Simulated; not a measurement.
# La2Co2Se2O3: the g tensor from first principles

What g values does La2Co2Se2O3 have, along which axes, and how far do they hang on the level of theory?

Program: an electronic-structure code. Level of theory: DFT, PBE+U, plane-wave PAW, PAW set soft_2, collinear spin, scalar-relativistic. Results are calculated unless marked as measured.

In doubt: on Fe and Co compounds r2SCAN can change the orbital order between nearby geometries, unless the shell is half filled (in some of the runs), which bears on forces and vibrations.

### 1. Set-up

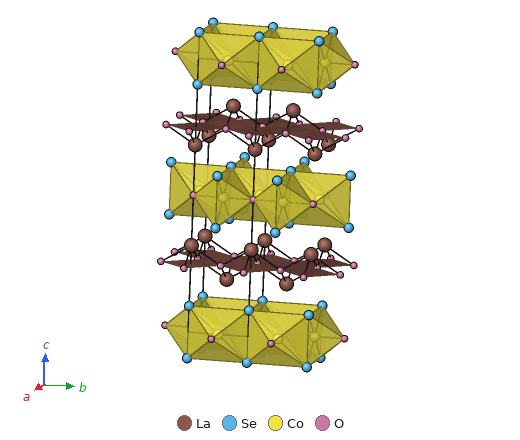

The starting structure, seen slightly off an axis (lanthanum brown, selenium blue, cobalt yellow, oxygen pink). 1×2×1 cells are drawn. This picture shows the conventional cell, with its axes. Some periodic images of atoms are drawn too.

The structure is an entry of the Crystallography Open Database.

The 2 Co moments of the cell that is run start parallel. In a paramagnet exchange averages the ions' tensors into one line, which the cell's tensor stands for; it tells nothing where the spins pair up instead.

### 2. The main run

One collinear run gives the spin density, also at the nuclei; a second pass then couples the two spin channels by spin-orbit coupling for several directions of the moment, which gives orbital moments and direction energies. U = 4 eV on Co is meant to offset the tendency of semilocal functionals to spread the spin.

input.yaml

```yaml
crystal:
  lattice:
    - [-2.03048, 2.03048, 9.19215]
    - [2.03048, -2.03048, 9.19215]
    - [2.03048, 2.03048, -9.19215]
  atoms:
    - { symbol: La, position: [0.31656, 0.31656, 0.0] }
    - { symbol: La, position: [0.68344, 0.68344, 0.0] }
    - { symbol: Se, position: [0.90484, 0.90484, 0.0] }
    - { symbol: Se, position: [0.09516, 0.09516, 0.0] }
    - { symbol: Co, position: [0.5, 0.0, 0.5], spin: 3.0 }
    - { symbol: Co, position: [0.0, 0.5, 0.5], spin: 3.0 }
    - { symbol: O, position: [0.5, 0.5, 0.0] }
    - { symbol: O, position: [0.75, 0.25, 0.5] }
    - { symbol: O, position: [0.25, 0.75, 0.5] }
magnetization:
  spin_polarized: true
kpoints:
  mp_grid: { grid: [6, 6, 6] }
scf:
  lower_state_search: "off"
  occupations: { method: fermi_dirac, width: 0.01 }
hamiltonian:
  xc: pbe
  hubbard: [{ species: Co, l: d, u_eff: 4 }]
output:
  efg:
    contact_densities: true
    quadrupole_moments_barn: { La: 0.206, Co: 0.42, O: -0.02558 }
  forces: true
  eigenstates:
    nscf_kmesh: { grid: [6, 6, 6] }
    top_band: c74
    magnetocrystalline_anisotropy:
      directions:
# [... lines on directions and stored grids left out ...]
```

Command:

```sh
$ dft run input.yaml --threads 2 --pin off --max-ram 5120MiB --backend cpu --events-out ev --progress --plain --runs-dir out
```

Numbers of over 12 decimals in the logs are rounded to 6 here.

What it wrote:

```text
basis.fft_grid_basis auto: the FFT boxes are laid along the combinations [[1, -1, 0], [0, 1, 0], [1, 0, 1]] of the cell's own vectors, 5.743, 9.630 and 4.061 Å long. The dense box has 40×72×30 points. Along the cell's own vectors, as sized, it would have 72×72×72, 4.32 times as many. Of the 16 symmetry operations that the crystal satisfies within crystal.symmetry.tolerance (time reversal apart; of a slab, those that  [...]
[...]
La: output.efg is read without spin–orbit coupling, which moves field gradients at and beside such atoms by some per cent and up to a factor of two; PAW files take it under magnetization.noncollinear and magnetization.spin_orbit
Engine: dft, x86_64-unknown-linux-gnu
Pseudopotentials: kind: paw
Pseudopotential: La, paw, valence charge 11, recommended cutoff 420 eV (normal), La.paw
Pseudopotential: Se, paw, valence charge 16, recommended cutoff 420 eV (normal), Se.paw
Pseudopotential: Co, paw, valence charge 17, recommended cutoff 420 eV (normal), Co.paw
Pseudopotential: O, paw, valence charge 6, recommended cutoff 420 eV (normal), O.paw
Functional definition: PBE
  parameter kappa = 0.804
  parameter beta = 0.066725
  exchange = pbe_x(kappa = kappa, mu = beta*pi^2/3)
  correlation = pbe_c(beta = beta)
Crystal: 9 atoms, lattice volume = 151.591 Å³
Basis set: ecut = 420 eV, 2955 PW (Γ), FFT grids on a1−a2, a2, a1+a3, exchange–correlation on 80×144×60 points (8 copies of the dense FFT grid, shifted against one another)
Bands: 68, of which v1, the nominal top of the filled ones, is band 53 counted from 1 (52 counted from 0)
Symmetry: 16 space group operations
Space group: I4/mmm (ITA 139), of the structure as read, at distance tolerance 5.3e-5 Å
Magnetic group: BNS 139.531 (UNI 1191), of the structure as read, at distance tolerance 5.3e-5 Å
k-points: 30 of 216
Non-local potential: La, projectors of the file, l = 0: 3, l = 1: 2, l = 2: 2, l = 3: 3
Non-local potential: Se, projectors of the file, l = 0: 2, l = 1: 2, l = 2: 3, l = 3: 1
Non-local potential: Co, projectors of the file, l = 0: 3, l = 1: 2, l = 2: 3, l = 3: 1
Non-local potential: O, projectors of the file, l = 0: 2, l = 1: 2, l = 2: 1
PAW form: soft (Blöchl's): semilocal exchange-correlation on the pseudo side does not see the compensation charge
PAW one-centre angular grid: La, 590 points (default); XC on 64 Gauss nodes
PAW one-centre angular grid: Se, 590 points (default); XC on 64 Gauss nodes
PAW one-centre angular grid: Co, 590 points (default); XC on 64 Gauss nodes
PAW one-centre angular grid: O, 110 points (default); XC on 64 Gauss nodes
Initial density: superposition of atomic densities (chi_scale 0.1, normalization cell, long waves kept (reshape's long-wave potential 0.20 eV rms))
Starting moments: Σ|m| = 6 μB on 2 of 9 sites
Initial wavefunctions: pseudopotential atomic-orbital guess
Functional: x = pbe(κ = 0.804, μ = 0.219515), c = pbe(β = 0.066725)
SCF iter   1: F=—  HF=-35399.874927 eV  |F-HF|=—  |Δ(HF+E_count)|=         —  Δρ=1.58e-1 (↑4.46e-2 ↓1.58e-1)  dr2=4.73e1  dr2_m=6.99e0  M=3.807 μB ∫|m|=3.869 μB  β_m=0.30  ethr=3.10e-3  ⟨swp⟩=6.6  Hψ=13776  notcnv=0
preconditioner: auto → Kerker (q_TF=auto, 2.570 Å⁻¹)  [metal: Δε(μ)=0.007 eV  Ē_g=9.193 eV  σ=0.010 eV  W_gap=0.18  n_scr=42 (ndim 8)  ℏωp=24.5 eV  f_vac=0.000  D(μ)=16.66/eV (n_scr^D=216)]
spin=Collinear: Kerker preconditioning applied to the charge; magnetization (m = ρ↑ − ρ↓) channel mixes plain (no charge-response kernel on spin).
SCF iter   2: F=—  HF=-35398.342092 eV  |F-HF|=—  |Δ(HF+E_count)|=    1.53e0  Δρ=5.36e-2 (↑4.57e-2 ↓5.36e-2)  dr2=1.07e1  dr2_m=1.88e-1  M=6.055 μB ∫|m|=6.266 μB  β_m=0.30  ethr=3.10e-3  ⟨swp⟩=3.6  Hψ=10345  notcnv=0  defer=309
SCF iter   3: F=—  HF=-35397.868940 eV  |F-HF|=—  |Δ(HF+E_count)|=   4.73e-1  Δρ=2.37e-2 (↑2.34e-2 ↓2.37e-2)  dr2=2.04e0  dr2_m=2.24e-1  M=6.000 μB ∫|m|=6.093 μB  β_m=0.30  ethr=3.10e-3  ⟨swp⟩=2.5  Hψ=6572  notcnv=0  defer=426
Mixer restart at iter 3: flushing history
spin-set hold released at iteration 3 (the charge has settled, or the pull on large starting moments outlasts its swing): the magnetisation degrees of freedom join the quasi-Newton model from the next iteration; the mixer history was flushed
SCF iter   4: F=—  HF=-35398.249972 eV  |F-HF|=—  |Δ(HF+E_count)|=   3.81e-1  Δρ=1.94e-2 (↑1.40e-2 ↓1.94e-2)  dr2=1.12e0  dr2_m=1.82e-1  M=6.000 μB ∫|m|=6.087 μB  β_m=0.63  ethr=1.93e-3  ⟨swp⟩=2.2  Hψ=5250  notcnv=0  defer=446
SCF iter   5: F=—  HF=-35399.198376 eV  |F-HF|=—  |Δ(HF+E_count)|=   9.48e-1  Δρ=2.47e-2 (↑1.30e-2 ↓2.47e-2)  dr2=1.58e0  dr2_m=9.90e-2  M=6.000 μB ∫|m|=6.106 μB  β_m=0.57  ethr=1.06e-3  ⟨swp⟩=3.1  Hψ=6699  notcnv=0  defer=485
SCF iter   6: F=—  HF=-35399.351337 eV  |F-HF|=—  |Δ(HF+E_count)|=   1.53e-1  Δρ=1.45e-2 (↑2.07e-3 ↓1.45e-2)  dr2=4.20e-1  dr2_m=7.66e-2  M=6.000 μB ∫|m|=6.100 μB  β_m=0.79  ethr=1.06e-3  ⟨swp⟩=3.2  Hψ=7022  notcnv=0  defer=508
SCF iter   7: F=—  HF=-35399.516640 eV  |F-HF|=—  |Δ(HF+E_count)|=   1.65e-1  Δρ=5.30e-3 (↑2.57e-3 ↓5.30e-3)  dr2=1.27e-1  dr2_m=1.09e-2  M=6.000 μB ∫|m|=6.077 μB  β_m=0.89  ethr=3.96e-4  ⟨swp⟩=2.9  Hψ=6644  notcnv=0  defer=531
SCF iter   8: F=—  HF=-35399.587517 eV  |F-HF|=—  |Δ(HF+E_count)|=   7.09e-2  Δρ=8.29e-3 (↑2.36e-3 ↓8.29e-3)  dr2=6.59e-2  dr2_m=1.93e-2  M=6.000 μB ∫|m|=6.057 μB  β_m=0.95  ethr=1.19e-4  ⟨swp⟩=4.3  Hψ=7808  notcnv=0  defer=536
SCF iter   9: F=—  HF=-35399.600452 eV  |F-HF|=—  |Δ(HF+E_count)|=   1.29e-2  Δρ=2.82e-3 (↑1.51e-3 ↓2.82e-3)  dr2=2.29e-2  dr2_m=2.13e-3  M=6.000 μB ∫|m|=6.061 μB  β_m=0.97  ethr=6.22e-5  ⟨swp⟩=2.8  Hψ=6602  notcnv=0  defer=541
[...]
SCF iter  15: F=—  HF=-35399.600250 eV  |F-HF|=—  |Δ(HF+E_count)|=   5.35e-5  Δρ=5.13e-5 (↑2.37e-5 ↓5.13e-5)  dr2=1.12e-5  dr2_m=7.72e-7  M=6.000 μB ∫|m|=6.061 μB  β_m=0.88  ethr=2.13e-7  ⟨swp⟩=2.1  Hψ=5095  notcnv=0  defer=541
SCF iter  16: F=—  HF=-35399.600466 eV  |F-HF|=—  |Δ(HF+E_count)|=   2.16e-4  Δρ=3.86e-5 (↑2.33e-5 ↓3.86e-5)  dr2=5.47e-6  dr2_m=1.58e-7  M=6.000 μB ∫|m|=6.061 μB  β_m=0.94  ethr=1.06e-8  ⟨swp⟩=2.1  Hψ=6990  notcnv=0  defer=541
SCF iter  17: F=—  HF=-35399.600465 eV  |F-HF|=—  |Δ(HF+E_count)|=   5.52e-7  Δρ=3.42e-6 (↑3.42e-6 ↓2.79e-6)  dr2=1.27e-7  dr2_m=1.65e-9  M=6.000 μB ∫|m|=6.061 μB  β_m=0.97  ethr=5.16e-9  ⟨swp⟩=2.0  Hψ=4845  notcnv=0  defer=541
iter 18 met the thresholds in force, and the SCF goes on: an eigenvalue changes by 0.72 meV, over its tolerance of 0.50 meV (output.eigenvalues, Limitations)
SCF iter  18: F=-35399.600465 eV  HF=-35399.600465 eV  |F-HF|=5.28e-8  |Δ(HF+E_count)|=   1.92e-8  Δρ=4.81e-6 (↑2.92e-6 ↓4.81e-6)  dr2=7.30e-8  dr2_m=1.70e-9  M=6.000 μB ∫|m|=6.061 μB  β_m=0.98  ethr=9.43e-11  ⟨swp⟩=16.9  Hψ=32653  notcnv=0
iter 19 met the thresholds in force, and the SCF goes on: an eigenvalue changes by 0.12 meV, over its tolerance of 0.07 meV (output.eigenvalues, Limitations)
SCF iter  19: F=-35399.600465 eV  HF=-35399.600465 eV  |F-HF|=1.10e-8  |Δ(HF+E_count)|=   7.56e-9  Δρ=1.66e-6 (↑1.65e-6 ↓1.66e-6)  dr2=1.46e-8  dr2_m=4.93e-11  M=6.000 μB ∫|m|=6.061 μB  β_m=1.00  ethr=6.89e-11  ⟨swp⟩=6.0  Hψ=23895  notcnv=0
Mixer restart at iter 19: flushing history
SCF iter  20: F=-35399.600465 eV  HF=-35399.600465 eV  |F-HF|=1.47e-7  |Δ(HF+E_count)|=   2.83e-8  Δρ=4.75e-6 (↑4.66e-6 ↓4.75e-6)  dr2=1.56e-7  dr2_m=1.70e-10  M=6.000 μB ∫|m|=6.061 μB  β_m=1.00  ethr=1.37e-11  ⟨swp⟩=3.0  Hψ=6231  notcnv=0  κ⁻¹=1.0e0(r=1)
SCF iter  21: F=-35399.600465 eV  HF=-35399.600465 eV  |F-HF|=7.32e-9  |Δ(HF+E_count)|=   2.90e-8  Δρ=7.60e-7 (↑4.01e-7 ↓7.60e-7)  dr2=7.93e-9  dr2_m=7.66e-11  M=6.000 μB ∫|m|=6.061 μB  ethr=1.37e-11  ⟨swp⟩=5.8  Hψ=23317  notcnv=0
SCF 1 converged in 21 iterations: F = -35399.600465 eV  dr2 = 7.93e-9
  greatest PAW one-centre occupation: 1.003 electrons in one spin orbital (limit 2), on the Co atom at site 5 (counted from 0), in its partial waves of l = 1
NSCF: frozen V_eff on 30 k-points
Magnetocrystalline anisotropy: 0 of 30 k-points coupled
Magnetocrystalline anisotropy: 30 of 30 k-points coupled
SCF converged after 21 iterations
an eigenvalue changed by more than its tolerance at an iteration that met the thresholds in force, so the SCF went on 2 times, its first undamped step at iteration 19: the last check found none over its tolerance
Magnetization: 6.0000 μB (56.0000 up, 50.0000 down)
Absolute magnetization: 6.0419 μB (∫|ρ↑−ρ↓|, with the PAW one-centre terms)
Spin contamination: 0.0143 ħ² per cell (⟨S²⟩ above its minimum at these occupations)
Per-site moments (μB) at R_I (Å): [(0.014801, 0.977911), (0.014801, 0.977911), (0.144463, 1.105579), (0.144463, 1.105579), (2.449000, 0.837573), (2.449000, 0.837573), (0.158091, 0.837573), (0.010630, 0.977911), (0.010630, 0.977911)]
Free energy (F): -35399.600465 eV
Harris-Foulkes:  -35399.600465 eV  (|F-HF|=7.32e-9)
Internal energy: -35399.600465 eV  (E = F + TS)
E sigma→0 (E₀):  -35399.600465 eV
Fermi energy:    11.443840 eV
[...]
--- Forces (eV/Å), atoms counted from 1 ---
  atom   1  La     0.00000000    -0.00000000     0.12234060
  atom   2  La     0.00000000    -0.00000000    -0.12234060
  atom   3  Se     0.00000000     0.00000000    -0.28010976
  atom   4  Se     0.00000000     0.00000000     0.28010976
  atom   5  Co     0.00000000     0.00000000     0.00000000
  atom   6  Co     0.00000000     0.00000000     0.00000000
  atom   7  O      0.00000000     0.00000000     0.00000000
  atom   8  O      0.00000000     0.00000000     0.00000000
  atom   9  O      0.00000000    -0.00000000     0.00000000
  max |Σ_I F_I| component: 3.25e-19 eV/Å
--- PAW observables at the nuclei: V_zz in 10²¹ V/m², potentials from the cell's mean, atoms counted from 1 ---
[...]
atom   2  La V_zz =    +7.939938   η = 0.0000   by run symmetry: allowed   C_q = +39.5493 MHz
            electrostatic potential = -9877.113408 V   contact ρ = 2247073.822607 e/Å³   contact ρ_s (e/Å³): all electrons +0.463729, valence +0.491815
  atom   3  Se V_zz =    -4.500152   η = 0.0000   by run symmetry: allowed
            electrostatic potential = -4714.896816 V   contact ρ = 262875.078085 e/Å³   contact ρ_s (e/Å³): all electrons +2.951510, valence +2.661152
  atom   4  Se V_zz =    -4.500152   η = 0.0000   by run symmetry: allowed
            electrostatic potential = -4714.896816 V   contact ρ = 262875.078085 e/Å³   contact ρ_s (e/Å³): all electrons +2.951510, valence +2.661152
  atom   5  Co V_zz =   -10.368272   η = 0.6200   by run symmetry: allowed   C_q = -105.2956 MHz
            electrostatic potential = -3386.471470 V   contact ρ = 114677.661287 e/Å³   contact ρ_s (e/Å³): all electrons -1.661814, valence +4.932664
  atom   6  Co V_zz =   -10.368272   η = 0.6200   by run symmetry: allowed   C_q = -105.2956 MHz
            electrostatic potential = -3386.471470 V   contact ρ = 114677.661287 e/Å³   contact ρ_s (e/Å³): all electrons -1.661814, valence +4.932664
  atom   7  O  V_zz =    -9.138564   η = 0.0000   by run symmetry: allowed   C_q = +5.6524 MHz
            electrostatic potential = -627.578431 V   contact ρ = 2157.284174 e/Å³   contact ρ_s (e/Å³): all electrons +1.775410, valence +1.979415
[...]
--- Band table (eV; the first three rows and the last of 60) ---
[...]
Occupation matrices written to <dir>
```

Elapsed: 5.1 min, on 2 threads of Intel Xeon Platinum 8259CL at 2.50GHz (Skylake/Cascade Lake), shared host; peak memory 1.4 GiB.

The cell carries 6.00 μB, S = 3/2 on each ion. Co (atom 6) has 2 O at 2.03 Å round it and 2.45 μB in its sphere.

From the anisotropy table, summed over the spheres:

| direction | energy (meV) | orbital moment (μB) | on atom 6 (μB) |
| --- | --- | --- | --- |
| [1 0 0] | 0.0000 | 0.4167 | 0.1433 |
| [0 1 0] | 0.0000 | 0.4167 | 0.2691 |
| [0 0 1] | 4.5945 | 0.3417 | 0.1706 |
| [1 1 0] | -0.0353 | 0.4169 | 0.2063 |
| [1 0 1] | 2.2493 | 0.3790 | 0.1569 |
| [0 1 1] | 2.2493 | 0.3790 | 0.2196 |
| [1 1 1] | 1.4732 | 0.3916 | 0.1943 |

With g(n) = 2.0023 + L(n)/S, L and S summed over the cell's ions (S = 3), fitted to a symmetric tensor and averaged over the point group, the principal values are:

| g | axis x | axis y | axis z |
| --- | --- | --- | --- |
| 2.1162 | 0.00 | 0.00 | 1.00 |
| 2.1412 | 0.00 | 1.00 | 0.00 |
| 2.1412 | 1.00 | 0.00 | 0.00 |

One ion alone (atom 6, its own sphere) gives 2.098, 2.116, 2.182. The cell's tensor averages over ions whose axes differ and adds the ligands' share.

The direction energies per ion, fitted to a tensor and divided by S(S − 1/2), give D = +12.4 cm⁻¹ (+370 GHz).

Isotropic hyperfine couplings from the spin density at the nuclei:

| atom | nucleus | atoms with this value | A_iso (MHz) |
| --- | --- | --- | --- |
| 3 | ⁷⁷Se | 2 | 124.7 |
| 5 | ⁵⁹Co | 2 | -86.7 |
| 7 | ¹⁷O | 1 | -53.1 |
| 1 | ¹³⁹La | 2 | 14.6 |
| 8 | ¹⁷O | 2 | -1.0 |

The ion's own value rests on core polarisation and comes out too small in this program at this level.

### 3. Cost against result

No level is known beforehand to be right for these quantities, so numerical settings are varied. Also left out: PBE, PBE+U Co 2 eV and r2SCAN, where the gap closes (under 0.06 eV), so that a single-ion reading fails.

Times are on 2 threads of Intel Xeon Platinum 8259CL at 2.50GHz (Skylake/Cascade Lake), shared host.

| run | mesh | time | moment (μB) | g₁ | g₂ | g₃ | D (MHz) | A_iso ⁵⁹Co (MHz) | A_iso ⁷⁷Se (MHz) |
| --- | --- | --- | --- | --- | --- | --- | --- | --- | --- |
| PBE+U Co 4 eV | 6×6×6 | 5.1 min | 3.00 | 2.1162 | 2.1412 | 2.1412 | 3.7e5 | -86.7 | 124.7 |
| PBE+U Co 4 eV, smearing 0.05 eV | 6×6×6 | 4 min | 3.00 | 2.1162 | 2.1412 | 2.1412 | 3.7e5 | -86.7 | 124.7 |

### 4. A run with a fault

One setting is now spoilt on purpose, to see whether the program objects and how far the results move.

input.yaml, as its differences from that of step 2:

```diff
@@ -36 +36,3 @@
 # [... lines on directions and stored grids left out ...]
+basis:
+  ecutwfc: 200
```

What it wrote:

```text
Warning: basis.ecutwfc = 200 eV is below the records' recommended 420 eV, and the density's cutoff is lower with it unless basis.ecutrho_ratio is high enough to keep the records' density cutoff: compare with a run at a higher cutoff
[...]
Crystal: 9 atoms, lattice volume = 151.591 Å³
Basis set: ecut = 200 eV, 985 PW (Γ), FFT grids on a1+a3, a2+a3, a3, exchange–correlation on 40×40×90 points (8 copies of the dense FFT grid, shifted against one another)
Bands: 68, of which v1, the nominal top of the filled ones, is band 53 counted from 1 (52 counted from 0)
[... 1 set-up line as in the run before ...]
[...]
k-points: 30 of 216
[...]
Starting moments: Σ|m| = 6 μB on 2 of 9 sites
[...]
atom   1  La     0.00000000     0.00000000    -0.58002020
  atom   2  La     0.00000000     0.00000000     0.58002020
  atom   3  Se     0.00000000    -0.00000000    -0.41392489
  atom   4  Se    -0.00000000     0.00000000     0.41392489
  atom   5  Co     0.00000000     0.00000000     0.00000000
  atom   6  Co     0.00000000     0.00000000     0.00000000
  atom   7  O      0.00000000     0.00000000    -0.00000000
  atom   8  O      0.00000000     0.00000000     0.00000000
  atom   9  O      0.00000000     0.00000000     0.00000000
  max |Σ_I F_I| component: 2.78e-16 eV/Å
[...]
atom   3  Se V_zz =    -3.517079   η = 0.0000   by run symmetry: allowed
[...]
atom   4  Se V_zz =    -3.517079   η = 0.0000   by run symmetry: allowed
[...]
atom   6  Co V_zz =    -9.060205   η = 0.5708   by run symmetry: allowed   C_q = -92.0114 MHz
[...]
--- Band table (eV; the first three rows and the last of 60) ---
[...]
Occupation matrices written to <dir>
[key lines of the parts left out:]
SCF converged after 16 iterations
Magnetization: 5.7071 μB (55.8535 up, 50.1465 down)
Free energy (F): -35329.862530 eV
Fermi energy:    10.984859 eV
```

Run time: 3.5 min. Hardware: 2 threads; peak memory 0.77 GiB; 6.5 min of CPU time.

The run ends with a warning (cutoff below recommended, filled band counts differ across k points, gradients without spin orbit), and it is unsound (the cutoff lies far under what the files want): the cell's moment is 5.71 μB where the sound run has 6.00, g averages 2.1344 against 2.1329 and A_iso on Co (atom 6) is -97.3 MHz against -86.7. The fix: keep the cutoff that the datasets recommend.

### 5. Summary of results

```yaml
spin: S = 3/2 on Co (as for Co²⁺ high-spin d⁷), 2 O at 2.03 Å
g: ⊥ 2.1412, ∥ 2.1162
d: +12.4 cm⁻¹ (+370 GHz)
a_iso_on_se_atom_3: 124.7 MHz (⁷⁷Se)
a_iso_on_co_atom_5: -86.7 MHz (⁵⁹Co)
a_iso_on_o_atom_7: -53.1 MHz (¹⁷O)
a_iso_on_la_atom_1: 14.6 MHz (¹³⁹La)
```

**Reading.** As a paramagnet of local spins, La2Co2Se2O3 has S = 3/2 on each ion and g = ⊥ 2.1412, ∥ 2.1162, with D = +12.4 cm⁻¹ (+370 GHz) (PBE+U Co 4 eV); the run puts the contact coupling on Co at -87 MHz. The shift is positive: in a shell more than half full the orbital moment adds to the spin. D > 0: the spin prefers the plane across the main axis. The run with smearing 0.05 eV moves g by 0.0001. Orbital moments are counted in the atomic spheres alone, and such calculations usually give late ions like this one too small a g shift. The contact coupling of a d ion comes from core polarisation, which the runs underestimate, at times by more than half, by the functional and perhaps by the program's treatment of the core; the orbital part of the hyperfine coupling isn't included. Contact couplings are scalar-relativistic, without spin-orbit terms, which matters on the heavy nuclei. The parallel pattern is a device, not a claim about the crystal's order. In it the couplings also hold the fields sent by neighbouring ions, which cancel in part in other patterns, so they aren't those of a dilute ion. In a concentrated magnet the direction energies also hold anisotropic exchange.

[Logs are printed without paths, hosts, clocks, repeated set-up lines and the standing remarks that a program may print on its own settings, such as how far it seeks lower states.]

[Hosts, paths, dates, database ids (printed as entryN), source tags and the programs' standing remarks are cut or masked in the printed files.]

[A later check with an all-electron program, on Mn²⁺ in one crystal, gave about the same coupling, so for Mn the shortfall against experiment is probably not the program's treatment of the core; other ions were not checked so.]
